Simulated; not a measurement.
# NH₂O (doublet): correlated methods under varied settings at distance N1–O2 = 1.503 Å

Aim: run NH₂O (doublet) at one geometry under a spread of methods and options, and see what each costs and gives.

Program: an electronic-structure code, Gaussian basis. Level of theory: the settings change from run to run. These are calculated values, not measurements.

32 further runs of the same task are left out: 3 for a known fault of the program, 1 for a mislabelled method, 22 that didn't finish, 6 set aside as unsound or not needed.

**1. The system**

The geometry derives from a PBE0/def2-TZVP stationary point (not a proven minimum). One bond is set to the value named and the two fragments are kept rigid.

4 atoms, charge 0, spin multiplicity 2.

Atoms are counted from 1 here; the program's logs count them from 0.

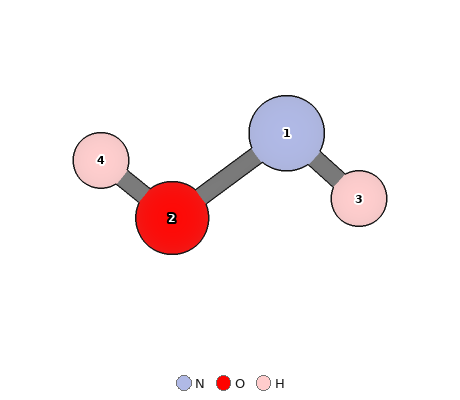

The geometry (nitrogen light blue, oxygen red, hydrogen pink); atoms are numbered from 1 in the order of the file.

**2. BCCD(T) on UHF/cc-pVDZ**

in.yaml reads:

```yaml
crystal:
  periodic: [false, false, false]
  atoms:
    - {symbol: N, position_ang: [0.000000, -0.195283, 0.775292]}
    - {symbol: O, position_ang: [0.000000, 0.167700, -0.683218]}
    - {symbol: H, position_ang: [0.000000, 0.732952, 1.212280]}
    - {symbol: H, position_ang: [0.000000, -0.681198, -1.141053]}
basis:
  gaussian: {orbitals: cc-pVDZ}
magnetization: {spin_polarized: true, initial_magnetization: 1}
correlation: {method: bccd_t, electrons: outside_noble_gas, diis_vectors: 12}
scf: {lower_state_search: off}
```

On the command line:

```
$ dft run in.yaml --threads 1 --pin off --events-out ev --progress --plain --max-ram 2393MiB
```

Output:

```text
Functional definition: HF
  name "HF"
  cite "Fock, Z. Phys. 61, 126 (1930) doi:10.1007/BF01340294"
  parent pbe
  exchange = exact_x
  correlation = 0
these checks for a lower state are left out or cut short: stability, starts, cluster_reference, orbital_swaps, neighbouring_geometries, increment
357 factors; integrals over basis functions are off by at most 1.4e-3 eV
mean field evaluation 1: about -3546.6535 eV, gradient 1.4e1 eV
mean field evaluation 2: about -3546.7194 eV, gradient 1.4e1 eV
mean field evaluation 4: about -3547.7573 eV, gradient 3.2e0 eV
mean field evaluation 8: about -3547.8897 eV, gradient 3.7e-1 eV
mean field evaluation 16: about -3547.8965 eV, gradient 3.6e-5 eV
mean field -3547.89652444 eV, -130.3827924224 hartree, gradient 2.3e-6 eV, S^2 0.766728; 0 other end points of the search recorded, 0 dependent functions left out
2 core orbitals not correlated: weight in the atoms' cores, before any rotation towards them, 1.000 or more for the frozen orbitals, at most 0.000 for the correlated occupied ones
reference -3547.89652444 eV, -130.3827924224 hartree; 7, 6 occupied and 29, 30 virtual orbitals, 357 factors
second order -9.08265815 eV of doubles, -0.00000000 eV of singles
cycle   1  -9.33957105 eV  change   -2.6e-1 eV  update   8.1e-2
cycle   2  -9.62133828 eV  change   -2.8e-1 eV  update   3.0e-2
cycle   3  -9.71584069 eV  change   -9.5e-2 eV  update   2.5e-2
cycle   4  -9.71479561 eV  change    1.0e-3 eV  update   1.4e-2
cycle   5  -9.69628954 eV  change    1.9e-2 eV  update   8.3e-3
cycle   6  -9.69063013 eV  change    5.7e-3 eV  update   3.2e-3
cycle   7  -9.68850835 eV  change    2.1e-3 eV  update   1.0e-3
cycle   8  -9.68862419 eV  change   -1.2e-4 eV  update   3.8e-4
cycle   9  -9.68853528 eV  change    8.9e-5 eV  update   1.6e-4
cycle  10  -9.68839193 eV  change    1.4e-4 eV  update   5.9e-5
cycle  11  -9.68843348 eV  change   -4.2e-5 eV  update   2.2e-5
cycle  12  -9.68841845 eV  change    1.5e-5 eV  update   8.0e-6
cycle  13  -9.68841002 eV  change    8.4e-6 eV  update   3.4e-6
perturbative correction -0.30667636 eV, -0.0112701484 hartree
Total energy: -3557.89161082 eV, -130.7501050720 hartree
Checks for a lower state left out: stability, starts, cluster_reference, orbital_swaps, neighbouring_geometries, increment
```

It took 0.95 s on 1 thread of Intel Xeon 6975P-C, shared host.

From the report: ⟨S²⟩ of the determinant 0.767 (pure doublet: 0.75); correlation -9.9951 eV; largest double amplitude 0.06.

**3. CISD/STO-3G**

in.yaml reads:

```yaml
crystal:
  periodic: [false, false, false]
  atoms:
    - {symbol: N, position_ang: [0.000000, -0.195283, 0.775292]}
    - {symbol: O, position_ang: [0.000000, 0.167700, -0.683218]}
    - {symbol: H, position_ang: [0.000000, 0.732952, 1.212280]}
    - {symbol: H, position_ang: [0.000000, -0.681198, -1.141053]}
basis:
  gaussian: {orbitals: STO-3G, fitting: {mean_field: def2-universal-jkfit}}
magnetization: {spin_polarized: false, initial_magnetization: 1}
correlation: {active_space: {ras: {orbitals: [6, 1, 3], electrons: 13, max_holes: 2, max_particles: 2}, fixed_orbitals: true}}
accuracy: high
```

Launched as before.

Output:

```text
Functional definition: HF
  name "HF"
  cite "Fock, Z. Phys. 61, 126 (1930) doi:10.1007/BF01340294"
  parent pbe
  exchange = exact_x
  correlation = 0
190 factors; integrals over basis functions are off by at most 5.1e-3 eV
mean field evaluation 1: about -3500.2566 eV, gradient 9.1e0 eV
mean field evaluation 2: about -3500.8190 eV, gradient 3.3e0 eV
mean field evaluation 4: about -3501.0009 eV, gradient 3.6e-1 eV
mean field evaluation 8: about -3501.0015 eV, gradient 3.2e-8 eV
mean field -3501.00145871 eV, -128.6594305435 hartree, gradient 3.2e-8 eV, S^2 0.750000; 0 other end points of the search recorded, 0 dependent functions left out
reference -3501.00145871 eV, -128.6594305435 hartree; 9, 8 occupied and 3, 4 virtual orbitals, 190 factors
state -3503.88526644 eV, -128.7654085230 hartree
Total energy: -3503.88526644 eV, -128.7654085230 hartree
```

Run time: 0.09 s. Hardware: 1 thread of Intel Xeon 6975P-C, shared host.

From the report: 566 determinants.

**4. CCSD(T) on UHF/def2-SVP**

in.yaml reads:

```yaml
crystal:
  periodic: [false, false, false]
  atoms:
    - {symbol: N, position_ang: [0.000000, -0.195283, 0.775292]}
    - {symbol: O, position_ang: [0.000000, 0.167700, -0.683218]}
    - {symbol: H, position_ang: [0.000000, 0.732952, 1.212280]}
    - {symbol: H, position_ang: [0.000000, -0.681198, -1.141053]}
basis:
  gaussian: {orbitals: def2-SVP}
magnetization: {spin_polarized: true, initial_magnetization: 1}
correlation: {method: ccsd_t, electrons: all}
```

Same command.

Output:

```text
Functional definition: HF
  name "HF"
  cite "Fock, Z. Phys. 61, 126 (1930) doi:10.1007/BF01340294"
  parent pbe
  exchange = exact_x
  correlation = 0
380 factors; integrals over basis functions are off by at most 1.3e-3 eV
mean field evaluation 1: about -3543.4959 eV, gradient 1.4e1 eV
mean field evaluation 2: about -3543.4985 eV, gradient 1.4e1 eV
mean field evaluation 4: about -3544.5463 eV, gradient 3.3e0 eV
mean field evaluation 8: about -3544.6802 eV, gradient 2.3e-1 eV
mean field evaluation 16: about -3543.4960 eV, gradient 1.4e1 eV
mean field evaluation 32: about -3541.6562 eV, gradient 1.0e-1 eV
mean field -3544.68339502 eV, -130.2647120943 hartree, gradient 2.1e-6 eV, S^2 0.766381; 1 other end points of the search recorded, 0 dependent functions left out
determinant -3544.68339502 eV, -130.2647120943 hartree, with singles and doubles -3554.48879217 eV, -130.6250537932 hartree
determinant -3541.65703461 eV, -130.1534954007 hartree, with singles and doubles -3551.32515893 eV, -130.5087924161 hartree
reference -3544.68339502 eV, -130.2647120943 hartree; 9, 8 occupied and 29, 30 virtual orbitals, 380 factors
second order -9.17312850 eV of doubles, -0.00000000 eV of singles
cycle   1  -9.80485634 eV  change    5.4e-4 eV  update   1.8e-3
cycle   2  -9.80601784 eV  change   -1.2e-3 eV  update   1.1e-3
cycle   3  -9.80518155 eV  change    8.4e-4 eV  update   6.3e-4
cycle   4  -9.80545686 eV  change   -2.8e-4 eV  update   2.9e-4
cycle   5  -9.80596477 eV  change   -5.1e-4 eV  update   1.2e-4
cycle   6  -9.80615704 eV  change   -1.9e-4 eV  update   3.6e-5
cycle   7  -9.80612692 eV  change    3.0e-5 eV  update   1.2e-5
cycle   8  -9.80612814 eV  change   -1.2e-6 eV  update   3.1e-6
perturbative correction -0.26120892 eV, -0.0095992509 hartree
Total energy: -3554.75073208 eV, -130.6346799073 hartree
```

Wall time 1.3 s (1 thread of Intel Xeon 6975P-C, shared host).

From the report: ⟨S²⟩ of the determinant 0.766 (pure doublet: 0.75); correlation -10.0673 eV; T1 0.025; largest double amplitude 0.06.

**5. CASSCF(1,7)/def2-SVP**

in.yaml: that of step 4 with these lines changed.

```diff
@@ -9,3 +9,5 @@
   gaussian: {orbitals: def2-SVP}
-magnetization: {spin_polarized: true, initial_magnetization: 1}
-correlation: {method: ccsd_t, electrons: all}
+magnetization: {spin_polarized: false, initial_magnetization: 1}
+correlation: {active_space: {window: {electrons: 1, orbitals: 7}}}
+scf: {lower_state_search: off}
+output: {forces: true}
```

Same command.

Output:

```text
Functional definition: HF
  name "HF"
  cite "Fock, Z. Phys. 61, 126 (1930) doi:10.1007/BF01340294"
  parent pbe
  exchange = exact_x
  correlation = 0
these checks for a lower state are left out or cut short: stability, starts, cluster_reference, orbital_swaps, neighbouring_geometries, increment
380 factors; integrals over basis functions are off by at most 1.3e-3 eV
mean field evaluation 1: about -3543.4677 eV, gradient 1.9e1 eV
mean field evaluation 2: about -3543.4703 eV, gradient 1.9e1 eV
mean field evaluation 4: about -3544.4591 eV, gradient 4.7e0 eV
mean field evaluation 8: about -3544.5343 eV, gradient 1.7e-1 eV
mean field -3544.53448984 eV, -130.2592399298 hartree, gradient 3.2e-6 eV, S^2 0.750000; 0 other end points of the search recorded, 0 dependent functions left out
reference -3544.53448984 eV, -130.2592399298 hartree; 9, 8 occupied and 29, 30 virtual orbitals, 380 factors
state -3544.53448984 eV, -130.2592399298 hartree
the calculation of the forces begins
Total energy: -3544.53448984 eV, -130.2592399298 hartree
Atom 0 at     0.000000    -0.195283     0.775292 Å, force    -0.000000     1.067588    -4.041387 eV/Å
Atom 1 at     0.000000     0.167700    -0.683218 Å, force     0.000000    -1.491782     3.916758 eV/Å
Atom 2 at     0.000000     0.732952     1.212280 Å, force     0.000000    -0.359004    -0.596214 eV/Å
Atom 3 at     0.000000    -0.681198    -1.141053 Å, force    -0.000000     0.783198     0.720843 eV/Å
Dipole moment:     0.000000    -0.015728     0.047181 e Å
Checks for a lower state left out: stability, starts, cluster_reference, orbital_swaps, neighbouring_geometries, increment
```

It took 0.18 s on 1 thread of Intel Xeon 6975P-C, shared host.

From the report: 7 determinants; active occupations 1.00, 0.00, 0.00, 0.00, 0.00, 0.00, 0.00. With so small a space the active step adds no correlation: the energy is the mean field's.

**6. HF/STO-3G**

in.yaml: that of step 5 with these lines changed.

```diff
@@ -8,6 +8,5 @@
 basis:
-  gaussian: {orbitals: def2-SVP}
+  gaussian: {orbitals: STO-3G}
 magnetization: {spin_polarized: false, initial_magnetization: 1}
-correlation: {active_space: {window: {electrons: 1, orbitals: 7}}}
-scf: {lower_state_search: off}
-output: {forces: true}
+hamiltonian: {xc: hf}
+output: {forces: true, orbitals: {seedname: orbitals}}
```

The command is unchanged.

Output:

```text
Functional definition: HF
  name "HF"
  cite "Fock, Z. Phys. 61, 126 (1930) doi:10.1007/BF01340294"
  parent pbe
  exchange = exact_x
  correlation = 0
165 factors; integrals over basis functions are off by at most 1.8e-5 eV
mean field evaluation 1: about -3500.1485 eV, gradient 9.1e0 eV
mean field evaluation 2: about -3500.2481 eV, gradient 9.1e0 eV
mean field evaluation 4: about -3500.9740 eV, gradient 1.3e0 eV
mean field evaluation 8: about -3500.9963 eV, gradient 5.3e-4 eV
mean field -3500.99626379 eV, -128.6592396338 hartree, gradient 2.2e-5 eV, S^2 0.750000; 0 other end points of the search recorded, 0 dependent functions left out
the calculation of the forces begins
reference -3500.99626379 eV, -128.6592396338 hartree; 9, 8 occupied and 3, 4 virtual orbitals, 165 factors
Total energy: -3500.99626379 eV, -128.6592396338 hartree
Atom 0 at     0.000000    -0.195283     0.775292 Å, force     0.000000    -1.705691    -5.494627 eV/Å
Atom 1 at     0.000000     0.167700    -0.683218 Å, force    -0.000000     1.747260     5.431021 eV/Å
Atom 2 at     0.000000     0.732952     1.212280 Å, force     0.000000     2.181936     0.513127 eV/Å
Atom 3 at     0.000000    -0.681198    -1.141053 Å, force     0.000000    -2.223505    -0.449522 eV/Å
Dipole moment:     0.000000     0.011049    -0.034236 e Å
```

Run time: 0.09 s. Hardware: 1 thread of Intel Xeon 6975P-C, shared host.

[end of part 1 of 2]
